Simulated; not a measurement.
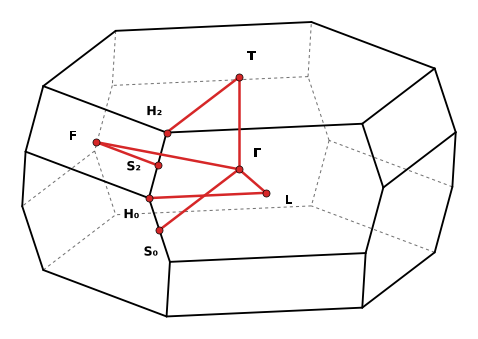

The figure shows the first Brillouin zone with its special points and a band path. Crystal: IrRu, the input geometry of an electronic-structure calculation (not necessarily at equilibrium). The drawing is computed from the coordinates (standard cell, symmetry found to 0.002 Å).

Labels and path follow the convention of Hinuma et al. (2017), as computed by seekpath.

**Which Bravais lattice has this zone?**

A rhombohedral lattice (hR; extended symbol hR1). The zone is a truncated octahedron in its combinatorial type: 14 faces (6 with 4 edges, 8 with 6 edges), 36 edges, 24 vertices.

**Write the standard path through the labelled points.**

Γ–T–H₂ | H₀–L–Γ–S₀ | S₂–F–Γ

Run time: the PBEsol single point behind this took 26 s of wall time on one thread of Intel Xeon 6975P-C (Granite Rapids). Shared host; development build.
